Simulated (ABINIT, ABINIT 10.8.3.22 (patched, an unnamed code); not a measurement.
# Quasiparticle gap of LiHF2 (C2/m) in ABINIT

Aim: the G0W0 gap of LiHF2 (C2/m) on PBEsol, step by step.

Main program and level: ABINIT 10.8.3.22 (patched build); PBEsol and many-body steps on it, plane waves.

### Step 1. Starting point

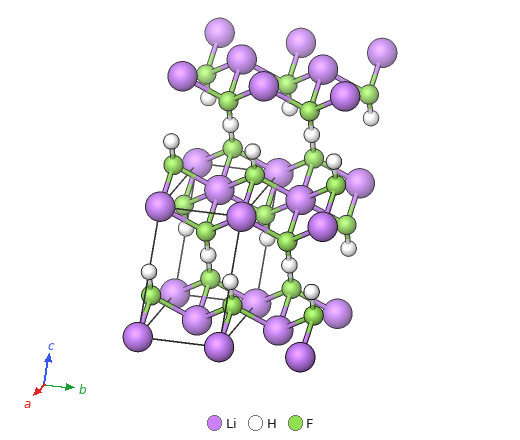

Start, viewed slightly off an axis; lithium purple, hydrogen white, fluorine green. 1×2×2 cells are drawn. This picture shows the conventional cell, with its axes. Some periodic images of atoms are drawn too.

As a file:

```cif
data_structure
_symmetry_space_group_name_H-M 'C2/m'
_symmetry_Int_Tables_number 12
_cell_length_a 5.0950
_cell_length_b 3.0698
_cell_length_c 4.9029
_cell_angle_alpha 90.000
_cell_angle_beta 121.024
_cell_angle_gamma 90.000
_cell_volume 65.71
loop_
_atom_site_label
_atom_site_type_symbol
_atom_site_symmetry_multiplicity
_atom_site_Wyckoff_symbol
_atom_site_fract_x
_atom_site_fract_y
_atom_site_fract_z
_atom_site_occupancy
Li1 Li 2 a 0.00000 0.00000 0.00000 1
H1 H 2 c 0.00000 0.00000 0.50000 1
F1 F 4 i 0.70980 0.50000 0.75070 1
```

The cell and positions are those that the Materials Project relaxed with its own functionals (PBE, PBE+U or r2SCAN), kept fixed.

### Step 2. Ground state

This step: ABINIT 10.8.3.22 (patched build); DFT, PBEsol, plane waves, norm-conserving pseudopotentials.

The ground-state density comes first.

Contents of run.abi:

```
acell 3*1.0 Angstrom
rprim 
  2.547496000000 -1.534899000000 0.000000000000
  2.547496000000 1.534899000000 0.000000000000
  -2.526944000000 -0.000000000000 4.201520000000
ntypat 3
znucl 3 1 9
natom 4
typat 1 2 3 3
xred 
  0.000000000000 0.000000000000 0.000000000000
  0.000000000000 0.000000000000 0.500000000000
  0.209803000000 0.209803000000 0.750702000000
  0.790197000000 0.790197000000 0.249298000000
pp_dirpath "pseudos"
pseudos "Li.upf, H.upf, F.upf"
ecut 36
ngkpt 8 8 6
nshiftk 1
shiftk 0 0 0
kptopt 1
chksymbreak 0
nband 15
occopt 1
tolvrs 1e-10
nstep 60
prtwf 0
optforces 0
optstress 0
indata_prefix "in"
outdata_prefix "out"
tmpdata_prefix "tmp"
```

Command:

```console
$ abinit run.abi > log
```

Numbers of over 12 decimals in the logs are rounded to 6 here.

Log:

```text
.Version 10.8.3.22 of ABINIT. v10.8.2 released Aug 2026.

 Symmetries : space group C2/m (# 12); Bravais mC (1-face-center monocl.)
================================================================================
 Values of the parameters that define the memory need of the present run
     intxc =       0    ionmov =       0      iscf =       7    lmnmax =       5
     lnmax =       5     mgfft =      54  mpssoang =       3    mqgrid =    3001
     natom =       4  nloc_mem =       1    nspden =       1   nspinor =       1
    nsppol =       1      nsym =       4    n1xccc =    2501    ntypat =       3
    occopt =       1   xclevel =       2
-    mband =          15        mffmem =           1         mkmem =         114
       mpw =        2308          nfft =       55296          nkpt =         114
================================================================================
  Rough estimation (10% accuracy) of disk space for files :
================================================================================

--------------------------------------------------------------------------------
------------- Echo of variables that govern the present computation ------------
--------------------------------------------------------------------------------
 -outvars: echo values of preprocessed input variables --------
            acell      1.8897261259E+00  1.8897261259E+00  1.8897261259E+00 Bohr

      chksymbreak           0
             ecut      3.60000000E+01 Hartree
-          fftalg         112

              ixc     -116133
              kpt      0.00000000E+00  0.00000000E+00  0.00000000E+00
                       1.25000000E-01  0.00000000E+00  0.00000000E+00
                       2.50000000E-01  0.00000000E+00  0.00000000E+00
                       3.75000000E-01  0.00000000E+00  0.00000000E+00
                       5.00000000E-01  0.00000000E+00  0.00000000E+00
                       1.25000000E-01  1.25000000E-01  0.00000000E+00
                       2.50000000E-01  1.25000000E-01  0.00000000E+00
                       3.75000000E-01  1.25000000E-01  0.00000000E+00
                       5.00000000E-01  1.25000000E-01  0.00000000E+00
   [... 39 further rows ...]
                      -3.75000000E-01  5.00000000E-01  1.66666667E-01
                      -2.50000000E-01  5.00000000E-01  1.66666667E-01
                       outvar_i_n : Printing only first  50 k-points.
         kptrlatt        8    0    0      0    8    0      0    0    6
          kptrlen      4.49628416E+01
P           mkmem         114
            natom           4
            nband          15
            ngfft          32      32      54
             nkpt         114
            nstep          60
             nsym           4
           ntypat           3
              occ      2.000000  2.000000  2.000000  2.000000  2.000000  2.000000
                       2.000000  2.000000  2.000000  0.000000  0.000000  0.000000
[...]
optforces           0
        optstress           0
            prtwf           0
            rprim      2.5474960000E+00 -1.5348990000E+00  0.0000000000E+00
[...]
spgroup          12

           tolvrs      1.00000000E-10

             xred      0.0000000000E+00  0.0000000000E+00  0.0000000000E+00
[...]
znucl        3.00000    1.00000    9.00000

================================================================================

 chkinp: Checking input parameters for consistency.

================================================================================
== DATASET  1 ==================================================================
-   mpi_nproc: 1, omp_nthreads: -1 (-1 if OMP is not activated)

--- !DatasetInfo
iteration_state: {dtset: 1, }
dimensions: {natom: 4, nkpt: 114, mband: 15, nsppol: 1, nspinor: 1, nspden: 1, mpw: 2308, }
cutoff_energies: {ecut:  36.0, pawecutdg:  -1.0, }
electrons: {nelect:   1.80000000E+01, charge:   0.00000000E+00, occopt:   1.00000000E+00, tsmear:   1.00000000E-02, }

 Real(R)+Recip(G) space primitive vectors, cartesian coordinates (Bohr,Bohr^-1):
 R(1)=  4.8140697 -2.9005387  0.0000000  G(1)=  0.1038622 -0.1723818  0.0624664
 R(2)=  4.8140697  2.9005387  0.0000000  G(2)=  0.1038622  0.1723818  0.0624664
 R(3)= -4.7752321  0.0000000  7.9397221  G(3)=  0.0000000  0.0000000  0.1259490
 Unit cell volume ucvol=  2.2173096E+02 bohr^3
 Angles (23,13,12)=  1.16197186E+02  1.16197186E+02  6.21390048E+01 degrees

 getcut: wavevector=  0.0000  0.0000  0.0000  ngfft=  32  32  54
         ecut(hartree)=     36.000   => boxcut(ratio)=   2.10945

--- Pseudopotential description ------------------------------------------------
- Li Generated using ONCVPSP code by D. R. Hamann
-  3.00000   3.00000  180301                  znucl, zion, pspdat
12 -116133 1 -1 1944                          pspcod,pspxc,lmax,lloc,mmax
     nproj     2     2     0
  pspatm : epsatm=    2.60875052
         --- l  ekb(1:nproj) -->
[...]
pspatm: atomic psp has been read  and splines computed

- H Generated using ONCVPSP code by D. R. Hamann
-  1.00000   1.00000  180301                  znucl, zion, pspdat
12 -116133 1 -1 1180                          pspcod,pspxc,lmax,lloc,mmax
     nproj     2     1     0
  pspatm : epsatm=    0.35585368
         --- l  ekb(1:nproj) -->
[...]
1   -0.494138
 pspatm: atomic psp has been read  and splines computed

- F Generated using ONCVPSP code by D. R. Hamann
-  9.00000   7.00000  180301                  znucl, zion, pspdat
12 -116133 2 -1 832                           pspcod,pspxc,lmax,lloc,mmax
     nproj     2     2     1
  pspatm : epsatm=    4.89824381
         --- l  ekb(1:nproj) -->
[...]
2   -2.394754
 pspatm: atomic psp has been read  and splines computed

   2.29699653E+02                                ecore*ucvol(ha*bohr**3)
--------------------------------------------------------------------------------

_setup2: Arith. and geom. avg. npw (full set) are    2287.674    2287.660

================================================================================

--- !BeginCycle
iteration_state: {dtset: 1, }
solver: {iscf: 7, nstep: 60, nline: 4, wfoptalg: 0, }
tolerances: {tolvrs: 1.00E-10, }

     iter   Etot(hartree)      deltaE(h)  residm     vres2
 ETOT  1  -56.940342697907    -5.694E+01 7.718E-02 1.915E+02
 ETOT  2  -56.975742208849    -3.540E-02 2.588E-02 1.155E+02
 ETOT  3  -57.019963647221    -4.422E-02 3.500E-03 2.977E+00
 ETOT  4  -57.020605962094    -6.423E-04 9.599E-04 1.286E-01
 ETOT  5  -57.020611170243    -5.208E-06 1.125E-04 6.626E-03
 ETOT  6  -57.020611460290    -2.900E-07 2.089E-04 2.325E-04
 ETOT  7  -57.020611475962    -1.567E-08 2.552E-05 6.574E-06
 ETOT  8  -57.020611476808    -8.456E-10 4.575E-05 1.192E-07
 ETOT  9  -57.020611476812    -3.901E-12 5.097E-06 4.513E-09
 ETOT 10  -57.020611476812    -6.679E-13 9.322E-06 4.072E-11

 At SCF step   10       vres2   =  4.07E-11 < tolvrs=  1.00E-10 =>converged.

--- !ResultsGS
iteration_state: {dtset: 1, }
comment   : Summary of ground state results
lattice_vectors:
- [  4.8140697,  -2.9005387,   0.0000000, ]
- [  4.8140697,   2.9005387,   0.0000000, ]
- [ -4.7752321,  -0.0000000,   7.9397221, ]
lattice_lengths: [   5.62036,    5.62036,    9.26510, ]
lattice_angles: [116.197, 116.197,  62.139, ] # degrees, (23, 13, 12)
lattice_volume:   2.2173096E+02
convergence: {deltae: -6.679E-13, res2:  4.072E-11, residm:  9.322E-06, diffor:  0.000E+00, }
etotal    :  -5.70206115E+01
entropy   :   0.00000000E+00
fermie    :  -9.54477673E-02
cartesian_stress_tensor: null
pressure_GPa: null
xred      :
- [  0.0000E+00,   0.0000E+00,   0.0000E+00, Li]
- [ -1.8873E-18,  -1.8873E-18,   5.0000E-01,  H]
- [  2.0980E-01,   2.0980E-01,   7.5070E-01,  F]
- [  7.9020E-01,   7.9020E-01,   2.4930E-01,  F]
cartesian_forces: null
force_length_stats: {min: null, max: null, mean: null, }

 Integrated electronic density in atomic spheres:
 ------------------------------------------------
 Atom  Sphere_radius  Integrated_density
[...]
4        2.00000          7.13882862
================================================================================

 ----iterations are completed or convergence reached----

 Mean square residual over all n,k,spin=   58.081E-10; max=  93.220E-07
 reduced coordinates (array xred) for    4 atoms
       0.000000000000      0.000000000000      0.000000000000
      -0.000000000000     -0.000000000000      0.500000000000
       0.209803000000      0.209803000000      0.750702000000
       0.790197000000      0.790197000000      0.249298000000
 rms dE/dt=  0.0000E+00; max dE/dt=  0.0000E+00; dE/dt below (all hartree)
    1       0.000000000000      0.000000000000      0.000000000000
    2       0.000000000000      0.000000000000      0.000000000000
    3       0.000000000000      0.000000000000      0.000000000000
    4       0.000000000000      0.000000000000      0.000000000000

 cartesian coordinates (angstrom) at end:
    1      0.000000     0.000000     0.000000
    2     -1.263472    -0.000000     2.100760
    3     -0.828037    -0.000000     3.154089
    4      3.396085     0.000000     1.047431
 length scales=  1.889726125908  1.889726125908  1.889726125908 bohr
              =  1.000000000000  1.000000000000  1.000000000000 angstroms
 prteigrs : about to open file out_EIG
 Fermi (or HOMO) energy (hartree) =  -0.09545   Average Vxc (hartree)=  -0.34672
 Eigenvalues (hartree) for nkpt= 114  k points:
 kpt#   1, nband= 15, wtk=  0.00260, kpt=  0.0000  0.0000  0.0000 (reduced coord)
  -1.56146   -0.85973   -0.80305   -0.29430   -0.10859   -0.10728   -0.10442   -0.10324
  -0.10010    0.21342    0.37287    0.55164    0.60248    0.60363    0.63679
 prteigrs : prtvol=0 or 1, do not print more k-points.

--- !EnergyTerms
iteration_state     : {dtset: 1, }
comment             : Components of total free energy in Hartree
kinetic             :  3.81129825162846E+01
hartree             :  1.73052788317703E+01
xc                  : -1.28922123458202E+01
Ewald energy        : -3.45370259623522E+01
psp_core            :  1.03593854325274E+00
local_psp           : -5.61734467060139E+01
non_local_psp       : -9.87212635393371E+00
total_energy        : -5.70206114768124E+01
total_energy_eV     : -1.55160988287756E+03
band_energy         : -8.27201961937182E+00

== END DATASET(S) ==============================================================
================================================================================

 -outvars: echo values of variables after computation  --------
           etotal     -5.7020611477E+01
            nband          15
             nkpt         114
          spgroup          12
 [... the other variables as echoed above ...]

 Calculation completed.
```

It took 96 s on 1 MPI rank of Arm Neoverse V2, shared host; peak memory 0.12 GiB.

Numbers from this step:

```yaml
total_energy: -1551.6099 eV
gap: 8.405 eV
k_of_the_valence_top: 0.125, 0.125, 0.3333
k_of_the_conduction_bottom: 0, 0, 0
least_direct_gap: 8.531 eV
```

The gap is indirect, with the least direct gap 0.13 eV higher.

(Continued in part 2 of 3.)

[Paths, hosts, dates, memory and timing lines, banners, echoed tables and standing remarks are left out of the program output.]

[Logs are printed without paths, hosts, clocks, repeated set-up lines and the standing remarks that a program may print on its own settings, such as how far it seeks lower states.]

[Runs of the session that timed out or met a known fault of the program may be left out.]

[Hosts, paths, dates, database ids (printed as entryN), source tags and the programs' standing remarks are cut or masked in the printed files.]

[G0W0 gaps are taken among the corrected bands and points alone; a level outside them can change the order at an edge.]

[Where the unnamed code stands beside ABINIT at settings called matched, ABINIT's density can come from a denser mesh and the files from another edition; pairs whose starting gaps differed by over 0.03 eV were left out, so agreement reads better than it is.]
